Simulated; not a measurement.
# Where the states of RbNO₃ lie

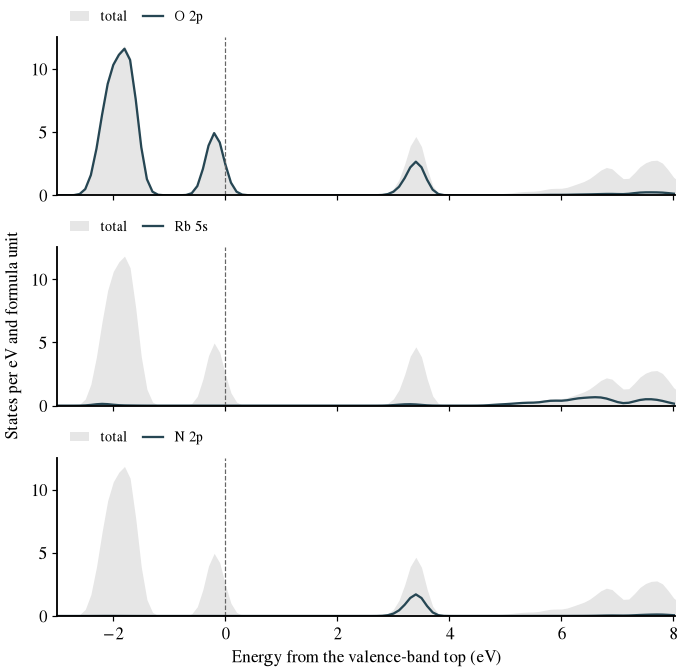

RbNO₃, trigonal, space group R3m (No. 160), a = 5.639 Å and c = 10.381 Å. A PBEsol calculation with spin–orbit coupling by the program (a plane-wave cutoff of 420 eV and 6 × 6 × 6 k-points); the density of states was taken on 10 × 10 × 10 k-points. The curves are smoothed (Gaussian, σ = 0.13 eV). Zero is the top of the valence band. Much of the empty weight without a curve is what the projection leaves unassigned; part of that should be Rb 4d, which it lacks.

At the top of the valence band, within 1 eV of its edge, the states are O 2p alone. Above the gap of 3.0 eV, the first 1.5 eV of empty states are a mix of O 2p (57 %) and N 2p (37 %). The highest peak of filled states in the plot, at about −1.8 eV, is nearly all O 2p (98 %).

PBEsol as a rule gives too small a gap. The run says nothing on whether this crystal structure is the stable one.

The run (SCF, bands and DOS, PBEsol, spin-orbit, RbNO3, 5 atoms, k-mesh 6×6×6, cutoff 420 eV, dense mesh 10×10×10) took 3 min on 2 threads of Arm Neoverse V1, shared host.
